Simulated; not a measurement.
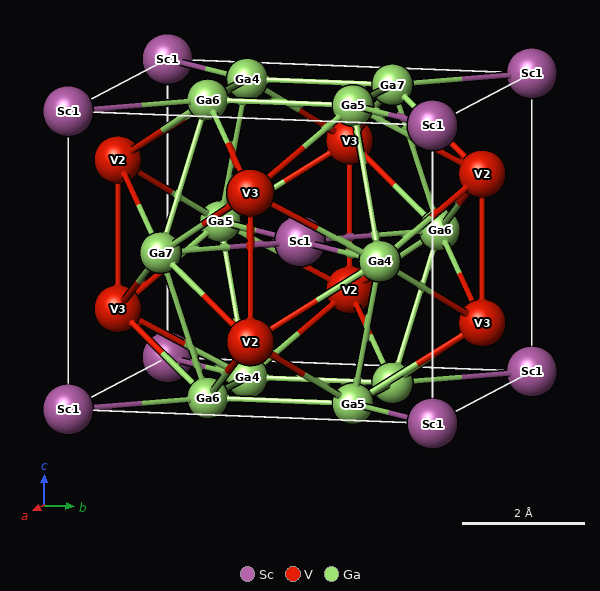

Figure 1. The input geometry (ball-and-stick view of the cell 2 times as large as that of the calculation, set on its symmetry axes, seen slightly off an axis; atoms are numbered from 1 in the order of the input). An atom can appear more than once, as a periodic image. Near neighbours in the periodic cell (some may lie outside the picture): Sc has 4 Ga at 2.65 Å; V has 8 Ga at 2.57 Å and 2 V at 2.49 Å; Ga has 4 Ga at 2.48 to 2.64 Å, 1 Sc at 2.65 Å and 4 V at 2.57 Å.

## Single-point calculation of ScV2Ga4

- system: ScV2Ga4 (I4/mmm, 7 atoms in the cell)
- method: DFT PBEsol, scalar-relativistic, plane waves, PAW, no spin polarisation

The structure derives from a Materials Project entry. Figures and captions count atoms from 1; the log counts them from 0 in places.

### Input file
```yaml
crystal:
  lattice:
    - [0.0, 0.0, 4.9711417412]
    - [-3.1157946698, 3.1157946698, 2.4855708706]
    - [-3.1157946698, -3.1157946698, 2.4855708706]
  atoms:
    - { symbol: Sc, position: [0.0, 0.0, 0.0] }
    - { symbol: V, position: [0.25, 0.5, 0.5] }
    - { symbol: V, position: [0.75, 0.5, 0.5] }
    - { symbol: Ga, position: [0.30087195, 0.0, 0.3982561] }
    - { symbol: Ga, position: [0.69912805, 0.0, 0.6017439] }
    - { symbol: Ga, position: [0.69912805, 0.6017439, 0.0] }
    - { symbol: Ga, position: [0.30087195, 0.3982561, 0.0] }
basis:
  ecutwfc: 420
  fft_grid_basis: typed
kpoints:
  mp_grid: { grid: [8, 8, 8] }
hamiltonian:
  xc: pbesol
  pseudopotentials: { kind: paw }
scf:
  occupations: { method: gaussian, width: 0.05 }
output:
  forces: true
  stress: true
  eigenvalues: true
  bader: true
  write_density: true
  volumetric_format: npy
  elf: true
```

Command:
```bash
dft run input.yaml --threads 2 --pin off --max-ram 4096MiB --backend cpu --events-out ev --progress --plain --runs-dir out
```

### What the program printed
```
Engine: dft, aarch64-unknown-linux-gnu
Pseudopotentials: kind: paw
Pseudopotential: Sc, paw, valence charge 11, recommended cutoff 420 eV (normal), Sc.paw
Pseudopotential: V, paw, valence charge 13, recommended cutoff 420 eV (normal), V.paw
Pseudopotential: Ga, paw, valence charge 13, recommended cutoff 420 eV (normal), Ga.paw
Functional definition: PBEsol
  exchange = pbesol_x
  correlation = pbesol_c
Crystal: 7 atoms, lattice volume = 96.521 Å³
Basis set: ecut = 420 eV, 1905 PW (Γ), exchange–correlation on 72×72×72 points (8 copies of the dense FFT grid, shifted against one another)
Bands: 54, of which v1, the nominal top of the filled ones, is band 45 counted from 1 (44 counted from 0)
Symmetry: 16 space group operations
Space group: I4/mmm (ITA 139), of the structure as read, at distance tolerance 4.6e-5 Å
k-points: 59 of 512
Non-local potential: Sc, projectors of the file, l = 0: 3, l = 1: 2, l = 2: 3, l = 3: 1
Non-local potential: V, projectors of the file, l = 0: 3, l = 1: 2, l = 2: 3, l = 3: 1
Non-local potential: Ga, projectors of the file, l = 0: 2, l = 1: 2, l = 2: 3, l = 3: 1
PAW form: soft (Blöchl's): semilocal exchange-correlation on the pseudo side does not see the compensation charge
PAW frozen core: Sc, regenerated for the run's functional, and the local potential with it (the file was generated under x = pbe(κ = 0.804, μ = 0.2195149727645171), c = pbe(β = 0.06672455060314922))
PAW frozen core: V, regenerated for the run's functional, and the local potential with it (the file was generated under x = pbe(κ = 0.804, μ = 0.2195149727645171), c = pbe(β = 0.06672455060314922))
PAW frozen core: Ga, regenerated for the run's functional, and the local potential with it (the file was generated under x = pbe(κ = 0.804, μ = 0.2195149727645171), c = pbe(β = 0.06672455060314922))
PAW one-centre angular grid: Sc, 590 points (default); XC on 64 Gauss nodes
PAW one-centre angular grid: V, 590 points (default); XC on 64 Gauss nodes
PAW one-centre angular grid: Ga, 590 points (default); XC on 64 Gauss nodes
Initial density: superposition of atomic densities (neutral atoms: chi_scale 0, normalization atom), corrected by the library's trained network
Initial wavefunctions: pseudopotential atomic-orbital guess
Functional: x = pbesol(κ = 0.804, μ = 0.12345679012345678), c = pbesol(β = 0.046)
SCF iter   1: F=—  HF=-22857.670514 eV  |F-HF|=—  |Δ(HF+E_count)|=         —  Δρ=9.88e-3  dr2=9.30e-2  ethr=1.77e-3  ⟨swp⟩=6.1  Hψ=10637  notcnv=0  defer=1
preconditioner: auto → Kerker (q_TF=auto, 2.692 Å⁻¹)  [metal: Δε(μ)=0.034 eV  Ē_g=13.950 eV  σ=0.050 eV  W_gap=0.34  n_scr=34 (ndim 8)  ℏωp=31.8 eV  f_vac=0.000  D(μ)=2.04/eV (n_scr^D=12)]
SCF iter   2: F=—  HF=-22857.656677 eV  |F-HF|=—  |Δ(HF+E_count)|=   1.38e-2  Δρ=4.18e-3  dr2=1.98e-2  ethr=1.05e-4  ⟨swp⟩=2.8  Hψ=5835  notcnv=0  defer=169
SCF iter   3: F=—  HF=-22857.654541 eV  |F-HF|=—  |Δ(HF+E_count)|=   2.14e-3  Δρ=1.05e-3  dr2=9.46e-4  ethr=2.22e-5  ⟨swp⟩=2.0  Hψ=3821  notcnv=0  defer=169
SCF iter   4: F=—  HF=-22857.654222 eV  |F-HF|=—  |Δ(HF+E_count)|=   3.19e-4  Δρ=4.06e-4  dr2=1.73e-4  ethr=1.06e-6  ⟨swp⟩=2.0  Hψ=4561  notcnv=0  defer=169
SCF iter   5: F=—  HF=-22857.654211 eV  |F-HF|=—  |Δ(HF+E_count)|=   1.13e-5  Δρ=1.04e-4  dr2=1.09e-5  ethr=1.94e-7  ⟨swp⟩=2.8  Hψ=5513  notcnv=0  defer=169
SCF iter   6: F=—  HF=-22857.654213 eV  |F-HF|=—  |Δ(HF+E_count)|=   1.41e-6  Δρ=1.82e-5  dr2=4.62e-7  ethr=1.23e-8  ⟨swp⟩=2.0  Hψ=3736  notcnv=0  defer=169
SCF iter   7: F=-22857.654212 eV  HF=-22857.654213 eV  |F-HF|=5.01e-8  |Δ(HF+E_count)|=   7.54e-8  Δρ=8.35e-6  dr2=6.15e-8  ethr=1.12e-10  ⟨swp⟩=8.2  Hψ=12832  notcnv=0
SCF 1 converged in 7 iterations: F = -22857.654212 eV  dr2 = 6.15e-8
  greatest PAW one-centre occupation: 1.000 electrons in one spin orbital (limit 2), on the V atom at site 2 (counted from 0), in its partial waves of l = 0
SCF converged after 7 iterations
Free energy (F): -22857.654212 eV
Harris-Foulkes:  -22857.654213 eV  (|F-HF|=5.01e-8)
Internal energy: -22857.652109 eV  (E = F + TS)
E sigma→0 (E₀):  -22857.653161 eV
Entropy (-TS):   -0.002103 eV (-0.300 meV/atom)
Fermi energy:    15.139184 eV
--- Per-component energies (eV) ---
  E_band       = -295.688926
  E_kinetic    = 1419.841997
  E_local      = -8926.081105  (includes V_loc(G=0)·N_el)
  E_nonlocal   = 1691.454997
  E_hartree    = 4182.804409
  E_xc         = -650.631466
  E_vxc        = -709.219256  (∫ρ·V_xc dr)
  E_paw        = -10892.503952  (= ΣΔE_a)
  E_vpaw       = -2137.311135  (= ΣTr[D̂ρ^β])
  E_aug_tail   = -0.000046  (compensation charges beyond the density's cutoff)
  E_ewald      = -9686.417237
  E_core_change = 3.880295  (= ΣΔE_core)
  E_smearing   = -0.002103  (= −TS)
  E_closure    = 0.000000  (closes the sum)
  Σ components = -22857.654212   (vs F -22857.654212, Δ=0.00e0)
--- Forces (eV/Å), atoms counted from 1 ---
  atom   1  Sc     0.00000000    -0.00000000    -0.00000000
  atom   2  V     -0.00000000     0.00000000     0.00000000
  atom   3  V      0.00000000     0.00000000     0.00000000
  atom   4  Ga     0.04873690     0.04873690     0.00000000
  atom   5  Ga    -0.04873690    -0.04873690     0.00000000
  atom   6  Ga    -0.04873690     0.04873690     0.00000000
  atom   7  Ga     0.04873690    -0.04873690     0.00000000
  max |Σ_I F_I| component: 6.94e-18 eV/Å
--- Stress (GPa, compression-positive) ---
       14.103334       0.000000       0.000000
        0.000000      14.103334       0.000000
        0.000000       0.000000      13.513258
  P = ⅓ Tr σ = 13.9066 GPa (139.066 kbar)
--- Band table (eV; the first three rows and the last of 59) ---
  k-point 0: bands = ["-48.4387", "-48.3001", "-33.6582", "-22.7777", "-22.4671", "-22.4671", "-22.3515", "-22.3515", "-21.8712", "-12.4842", "-12.4481", "-12.4481", "0.1667", "0.2162", "0.2472", "0.2504", "0.3455", "0.3455", "0.3561", "0.4368", "0.4628", "0.4628", "0.4949", "0.4949", "0.5105", "0.6316", "0.6542", "0.6542", "0.6693", "0.7679", "0.7679", "0.8390", "3.7974", "8.6065", "10.2214", "10.2214", "12.1449", "12.4691", "12.4691", "12.9874", "12.9874", "13.4571", "13.6510", "14.5859", "14.6104", "15.9396", "16.2375", "17.0713", "17.3690", "17.3690", "18.2770", "18.2770", "18.8528", "18.9881"]
  k-point 1: bands = ["-48.4387", "-48.3001", "-33.6582", "-22.7780", "-22.4679", "-22.4670", "-22.3515", "-22.3514", "-21.8712", "-12.4842", "-12.4491", "-12.4482", "0.1743", "0.2216", "0.2540", "0.2571", "0.3362", "0.3481", "0.3588", "0.4467", "0.4492", "0.4621", "0.4912", "0.4964", "0.5205", "0.6229", "0.6560", "0.6608", "0.6706", "0.7576", "0.7650", "0.8313", "3.9263", "8.3349", "10.1070", "10.2834", "12.2498", "12.4417", "12.4879", "12.9301", "12.9700", "13.4418", "13.6790", "14.5522", "14.6217", "15.9582", "16.5708", "16.8315", "17.3464", "17.3731", "18.0339", "18.1655", "18.6378", "19.2497"]
  k-point 2: bands = ["-48.4386", "-48.3001", "-33.6581", "-22.7785", "-22.4698", "-22.4669", "-22.3515", "-22.3512", "-21.8713", "-12.4841", "-12.4515", "-12.4483", "0.1938", "0.2350", "0.2598", "0.2836", "0.3175", "0.3547", "0.3667", "0.4194", "0.4590", "0.4701", "0.4978", "0.4996", "0.5285", "0.6081", "0.6624", "0.6639", "0.6705", "0.7340", "0.7585", "0.8116", "4.3049", "7.6015", "10.1183", "10.4569", "11.8246", "12.2942", "12.5350", "12.7120", "13.4745", "13.6011", "13.6435", "14.3842", "14.7105", "15.9382", "16.3950", "17.2956", "17.3341", "17.3900", "17.9666", "18.1071", "18.1814", "19.2680"]
  k-point 58: bands = ["-48.3698", "-48.3698", "-33.6580", "-22.4155", "-22.4107", "-22.4094", "-22.4076", "-22.3348", "-22.3348", "-12.4882", "-12.4510", "-12.4510", "0.2222", "0.2352", "0.2767", "0.2779", "0.2779", "0.3060", "0.3740", "0.3740", "0.4056", "0.5042", "0.5042", "0.5702", "0.5702", "0.6363", "0.6639", "0.6699", "0.7097", "0.7405", "0.7405", "0.7889", "6.0725", "7.4014", "7.4014", "8.4735", "12.4654", "13.1502", "13.1502", "13.1739", "13.7440", "14.3815", "14.3815", "14.5300", "15.2429", "15.2429", "15.6438", "16.9679", "17.3557", "17.5348", "17.5348", "18.3662", "18.9509", "18.9509"]
--- Bader charges: 7 sites ---
  site symbol  charge [e]  shift [e]
     0     Sc      1.3421     0.0002
     1      V      0.5513     0.0051
     2      V      0.5512     0.0051
     3     Ga     -0.6112     0.0026
     4     Ga     -0.6112     0.0026
     5     Ga     -0.6111     0.0026
     6     Ga     -0.6111     0.0026
  estimated error of the sums over rays = 8.0e-4 e
```

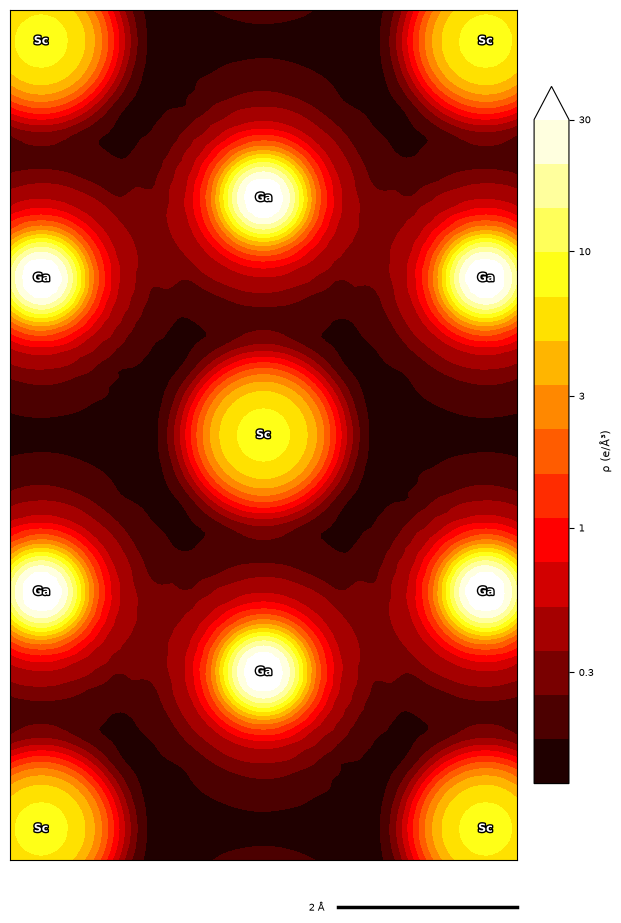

Figure 2. Valence pseudo-density on the (11̄0) plane of the conventional cell. Sc–Ga (2.65 Å): the density is about 0.23 e/Å³ at the midpoint. Ga–Ga (2.64 Å): ρ is about 0.29 e/Å³ halfway. Away from the nuclei the density in this plane falls to 0.12 e/Å³ at its lowest. The fields are those of the smooth PAW valence density.

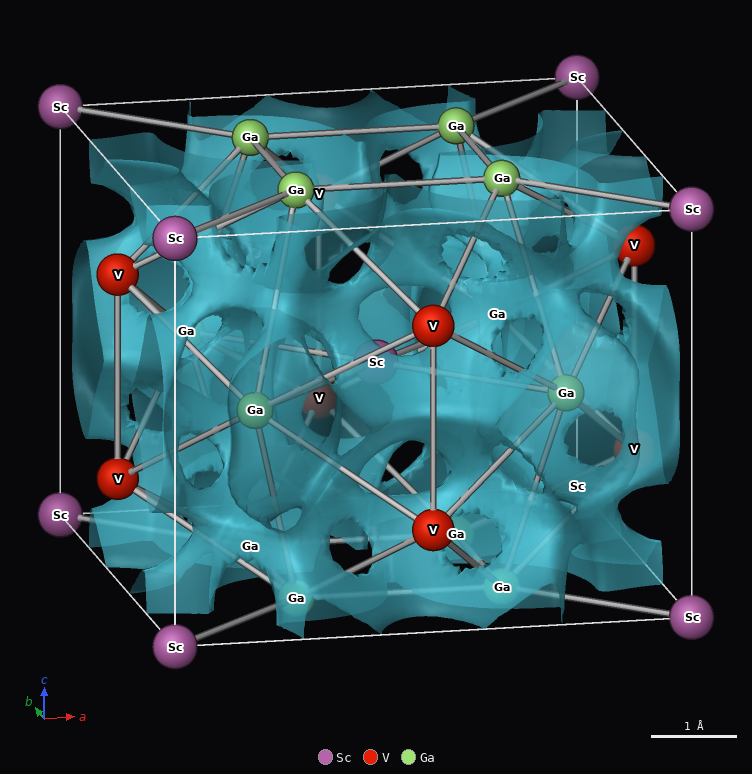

Figure 3. Isosurface of the ELF at 0.4 (cyan), seen slightly off an axis. Core shells and regions of very low density are left out. Sticks mark near contacts. The outline is the cell set on symmetry axes. The ELF exceeds this value in one network that runs through the whole crystal, counted in one cell of 14 atoms.  Values along the shortest contacts: Ga–Ga (2.48 Å): the ELF is about 0.45 at the midpoint; no localised pair between them. V–V (2.49 Å): the ELF is about 0.35 at the midpoint; no localised pair between them.

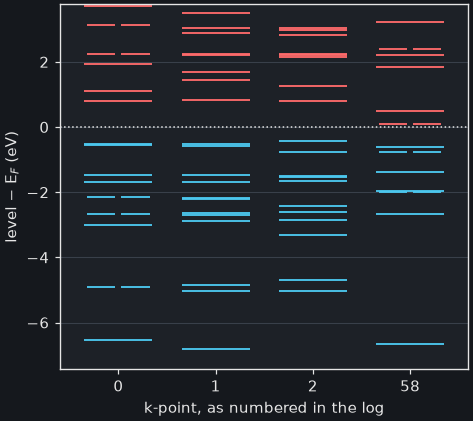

Figure 4. Kohn–Sham levels near the Fermi level (dotted) at the few k-points that the log prints; levels within 0.02 eV of each other stand side by side. The system is metallic on the full mesh.

### Results in brief

| quantity | value |
| --- | --- |
| outcome | converged |
| space group (tolerance 0.01 Å) | I4/mmm (139) |
| electrons treated | 89 |
| free energy | −22857.6542 eV |
| Fermi energy | 15.139 eV |
| gap on the k-point mesh | none (metallic) |
| pressure | 13.91 GPa |
| largest force (length of the vector) | 0.069 eV/Å |
| hardware | 2 threads of Arm Neoverse N1, 98 GiB of memory available, shared host |
| wall time | 70 s (CPU time 2.3 min) |
| peak memory | 0.55 GiB |

### Remarks

The run has no spin polarisation, so a magnetic state may lie lower. The cell is under a pressure of 13.9 GPa at this level, so it is not at its equilibrium volume.
